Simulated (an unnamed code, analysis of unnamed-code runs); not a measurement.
# The vacancy V_Cl (site 2) in AlCl3 (C2/m) at charge +1, part 2 of 2

How does the lattice of AlCl3 (C2/m) respond to V_Cl (site 2) at charge +1, and which states lie at the filling edge? The model is a cell of 32 host atoms with 1 Cl taken out.

unnamed code; plane-wave PAW DFT, PBEsol; relaxation and single points of a defect supercell at fixed charge in a uniform background.

So far: The structure; Relaxation, PBEsol.

### 3. Single point

Level of this step: plane-wave PAW DFT, PBEsol; single point of a charged defect supercell on the structure relaxed with PBEsol (unnamed code).

Defect states can disperse in a cell of this size, so the energy is taken again at a 2×2×2 shifted mesh, on the relaxed structure. This run also reports how far each state near the gap is spread.

The sampling is now a 2×2×2 shifted mesh.

qp1.point/input.yaml reads:

```yaml
crystal:
  checkpoint: "../qp1.relax_smeared.run"
  host: checkpoint
total_charge: 1
basis:
  ecutwfc: 420
  xc_grid: 2
hamiltonian:
  xc: pbesol
kpoints:
  mp_grid: { grid: [2, 2, 2], shift: [0.5, 0.5, 0.5] }
scf:
  occupations: { method: fermi_dirac, width: 0.01 }
  max_iter: 100
output:
  forces: true
  eigenvalues: true
  charged_corrections:
    epsilon: [3.4, 3.4, 3.03]
    static_epsilon: [6.45, 6.46, 3.66]
    defect_position: [0.358003, 0.431088, 0.821651]
  eigenstates: { localisation: true }
  populations: true
  band_densities: [{ bands: [v1, v1] }, { bands: [c1, c1] }]
  write_density: true
  write_potential: true
  volumetric_format: npy
  elf: true
checkpoint:
  read: "../qp1.relax_smeared.run"
  write: "../qp1.point.run"
  compress: false
  write_wavefunctions: false
  write_every: 100000
```

Started as:

```sh
$ dft run input.yaml --threads 4 --pin off --max-ram 7536MiB --backend cpu --events-out ev --progress --plain --runs-dir out
```

Numbers of over 12 decimals in the logs are rounded to 6 here.

The log of the run:

```text
[...]
crystal.checkpoint: the structure is that of <dir>, a `relax` run, at its step 7: its result, under pbesol at a charge of 1 e; 31 atoms read, 0 with a starting moment; crystal.structure_sha256 for this input is
[...]
Crystal: 31 atoms, lattice volume = 767.930 Å³
Basis set: ecut = 420 eV, 15041 PW (Γ), exchange–correlation on 180×100×160 points (8 copies of the dense FFT grid, shifted against one another)
Bands: 123, of which v1, the nominal top of the filled ones, is band 92 counted from 1 (91 counted from 0)
Symmetry: 1 space group operations
[...]
k-points: 4 of 8 (time reversal used)
[...]
SCF iter   6: F=-28645.374623 eV  HF=-28645.374623 eV  |F-HF|=2.12e-7  |Δ(HF+E_count)|=   1.70e-6  Δρ=2.42e-6  dr2=8.02e-8  ethr=5.43e-11  ⟨swp⟩=16.2  Hψ=4177  notcnv=0
SCF 1 converged in 6 iterations: F = -28645.374623 eV  dr2 = 8.02e-8
[...]
WARN: The input density's exchange-correlation potential varies sharply where the density is thin. Do not read a vacuum level from v_tot or v_xc, or from such a field of the output density. [...]
SCF converged after 6 iterations
Free energy (F): -28645.374623 eV
[...]
Internal energy: -28645.374623 eV  (E = F + TS)
E sigma→0 (E₀):  -28645.374623 eV
Fermi energy:    3.483672 eV
[...]
--- Forces (eV/Å), atoms counted from 1 ---
  atom   1  Al    -0.02780467     0.02289563     0.01252922
  atom   2  Al     0.00532777     0.02531757    -0.00180744
  [... 1 atom left out ...]
  atom   4  Al     0.01224303     0.01142457    -0.00040153
  [... 1 atom left out ...]
  atom   6  Al     0.01303822    -0.02817158     0.01704172
  [... 2 atoms left out ...]
  atom   9  Cl    -0.07193249     0.02212097    -0.05528143
  atom  10  Cl    -0.07434927    -0.00751091    -0.04436868
  [... 4 atoms left out ...]
  atom  15  Cl     0.08370243     0.00419534     0.03640034
  [... 2 atoms left out ...]
  atom  18  Cl    -0.00215240    -0.00539099    -0.00368218
  [... 5 atoms left out ...]
  atom  24  Cl     0.03880634     0.01464375    -0.07396716
  atom  25  Cl     0.04924049    -0.00377931    -0.07900747
  [... 1 atom left out ...]
  atom  27  Cl     0.05162391     0.00142294    -0.08953578
  [... 3 atoms left out ...]
  atom  31  Cl    -0.05400235     0.01240935     0.07902356
  max |Σ_I F_I| component: 8.16e-6 eV/Å
[...]
F Makov-Payne    = n/a  (the rows are of the electrons' constant alone; dft place-levels tells what screens the charge)
[...]
--- Band table (eV) ---
[...]
[... further k-points left out ...]
--- Löwdin populations: 31 sites ---
  site symbol       q [e]
     0     Al      2.2048
     1     Al      2.2060
  [... 1 atom left out ...]
     3     Al      2.1250
  [... 1 atom left out ...]
     5     Al      2.1244
  [... 2 atoms left out ...]
     8     Cl      7.1769
     9     Cl      7.1550
  [... 4 atoms left out ...]
    14     Cl      7.1643
  [... 2 atoms left out ...]
    17     Cl      7.1683
  [... 5 atoms left out ...]
    23     Cl      7.1541
    24     Cl      7.1754
  [... 1 atom left out ...]
    26     Cl      7.1769
  [... 3 atoms left out ...]
    30     Cl      7.1544
  spilling = 0.008706 (of n_electrons = 184.000000)
--- Band densities, each state counted as filled ---
  window                                       electrons  max residual (eV)  cut levels
  bands: [v1, v1]                               2.000000            9.8e-10           0
  bands: [c1, c1]                               2.000000             3.6e-4           0
```

It took 13 s on 4 threads of Intel Xeon Platinum 8488C (Sapphire Rapids), shared host; peak memory 2 GiB; 49 s of CPU time.

The column dr2 measures how far the density is from self-consistency, as an energy; F and HF (Harris–Foulkes) agree once it is small.

Under PBEsol at a 2×2×2 shifted mesh the largest force component on this structure is 0.09 eV/Å.

States next to the filling edge at the first k-point, on the run's own zero (eigenstates.tsv). The participation number counts the atoms that a state is spread over, of 31; bands count from 0.

```tsv
spin	band	energy (eV)	occupation	participation	largest share on	share
both	86	0.728	2.00	13.2	Cl29	0.16
both	87	0.770	2.00	14.0	Cl23	0.12
both	88	0.802	2.00	14.6	Cl31	0.11
both	89	0.841	2.00	16.4	Cl25	0.12
both	90	0.878	2.00	17.6	Cl13	0.09
both	91	0.914	2.00	12.7	Cl23	0.19
both	92	6.041	0.00	9.1	Al6	0.20
both	93	6.354	0.00	17.6	Al4	0.12
both	94	6.438	0.00	18.3	Al4	0.10
both	95	6.541	0.00	13.9	Al1	0.18
both	96	6.626	0.00	21.6	Al8	0.09
```

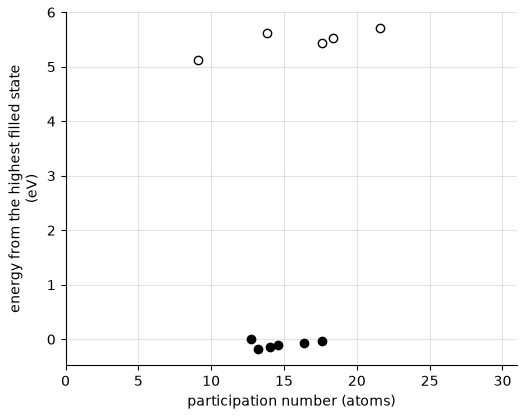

States next to the filling edge at the first k-point: energy against spread. Filled marks are occupied, open marks empty.

Under PBEsol at the first k-point of a 2×2×2 shifted mesh, the highest filled state is spread over 13 of 31 atoms, and the lowest empty one, 5.13 eV above it, is spread over 9 of 31 atoms.

Valence electrons by atom (Löwdin), nearest atoms first, with the excess over far atoms of the same element, which can also hold differences between inequivalent host sites (the log counts sites from 0):

```tsv
atom	distance from the centre (Å)	electrons	excess
Al4	2.66	2.125	-0.078
Al6	2.67	2.124	-0.079
Cl31	2.75	7.154	-0.019
Cl10	3.10	7.155	-0.019
Cl24	3.16	7.154	-0.020
Cl9	3.29	7.177	0.003
Cl27	3.31	7.177	0.003
Cl18	3.38	7.168	-0.005
```

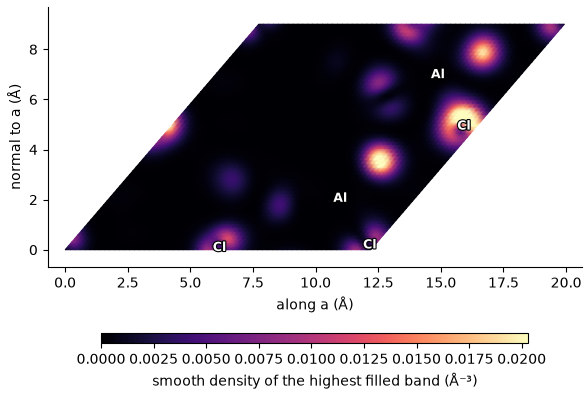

Smooth density of the highest filled band in the ac plane at fractional y = 0.431, through the centre, with atoms of Al and Cl within 0.45 Å of it.

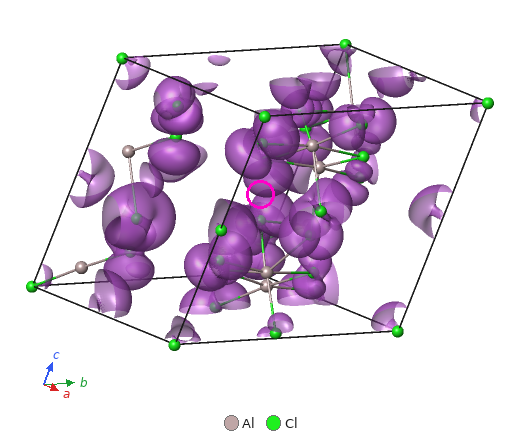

Surface of smooth density of the highest filled band = 0.0064 Å⁻³, which holds about 70 % of the integral of its size. A ring marks the centre wherever it is empty. Bonds to atoms that aren't drawn are left out.

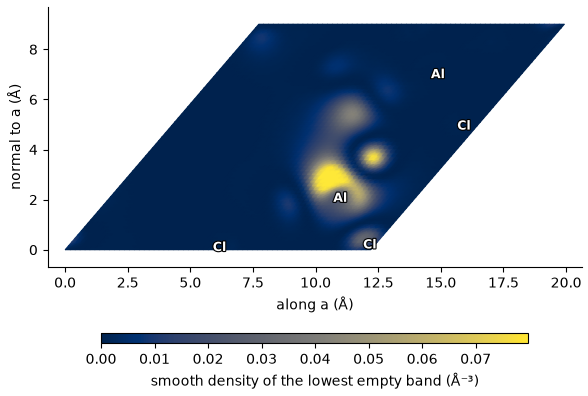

Smooth density of the lowest empty band in the ac plane at fractional y = 0.431, through the centre, with atoms of Al and Cl within 0.45 Å of it.

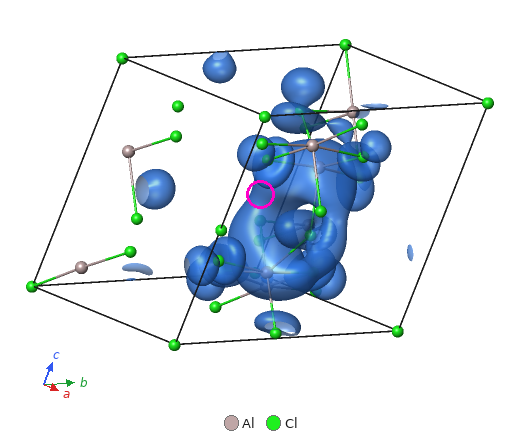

Surface of smooth density of the lowest empty band = 0.0093 Å⁻³, which holds about 70 % of the integral of its size. A ring marks the centre wherever it is empty. Bonds to atoms that aren't drawn are left out.

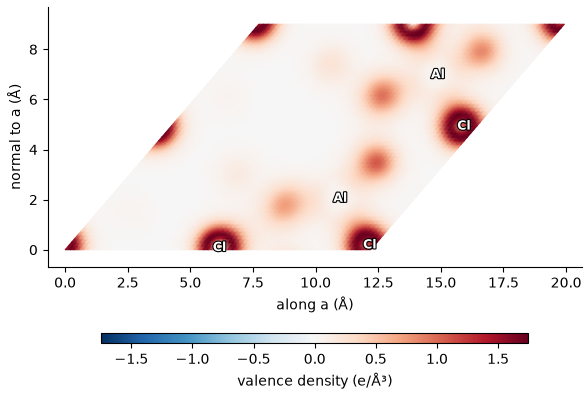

Valence density in the ac plane at fractional y = 0.431, through the centre, with atoms of Al and Cl within 0.45 Å of it. It is the smooth field of the valence electrons, not physical close to the nuclei.

From the caveats of place-levels on the PBEsol run of this state at a 2×2×2 shifted mesh, each cut to its opening words:

- charge +1: it parts from the run at its places by a charge that spreads by about 2.1 Å along one vector (1.6 Å or more is wide), by its potential at epsilon [3.4, 3.4, [...]
- charge +1: the far atoms show a dipole or second moment of the defect's charge, for which the correction takes or leaves out 0.115 eV: further moments aren't read, and [...]
- charge +1: its sublattices stand up to 0.0555 Å off the host's, which by the two runs' forces adds about +0.03 eV to its energy against the host's, and moves the band [...]
- charge +1: its displacements don't fall off away from the defect: farther atoms stand 0.075 Å off the host's places

### 4. Outcome

| Quantity | Value |
| --- | --- |
| charge | +1 |
| total moment | none, the run has no spin polarisation |
| energy gained in the first finished relaxation of this state as set up | 1.65 eV, from the randomly displaced start |
| largest displacement from the ideal sites | 0.38 Å |
| atoms nearest to the centre | Al 2.66, Al 2.67, Cl 2.75, Cl 3.10, Cl 3.16, Cl 3.29, Cl 3.31 Å |
| highest filled state at the first k-point | spread over 13 of 31 atoms |
| lowest empty state at the first k-point | 5.13 eV above it, spread over 9 of 31 atoms |

At charge +1 the cell relaxes by 1.65 eV from its start (a figure that depends in part on that start) in its first finished relaxation; after the last one (PBEsol) atoms stand up to 0.38 Å from the ideal sites; at the first k-point the highest filled state is spread over 13 of 31 atoms and the lowest empty one lies 5.13 eV above it. place-levels (PBEsol) holds charge +1 at 0 μB, and puts (+1/0) at 3.72 eV above the valence top, with a gap of 5.36 eV. The energy fell by 1.646 eV from the randomly displaced start; against the sites as typed, Cl31 ends farthest off, by 0.38 Å, once the mean shift is taken out. Against a neutral run at the same places, place-levels reads the difference in charge as wide (2.15 Å where it is widest against the cell, wide from 1.56 Å); the carrier so read can be that of either run. Limits: the images are only 7.5 Å apart; PBEsol makes the gap too small and tends to spread out bound carriers.

[Logs are printed without paths, hosts, clocks, repeated set-up lines and the standing remarks that a program may print on its own settings, such as how far it seeks lower states.]

[Hosts, paths, dates, database ids (printed as entryN), source tags and the programs' standing remarks are cut or masked in the printed files.]

[A defect's name tells the site on which it was built; relaxed atoms can leave that site.]

[For some hosts the program warned that the k-mesh of the response run may be too coarse for force constants and the static dielectric constant; such warnings are not shown here.]
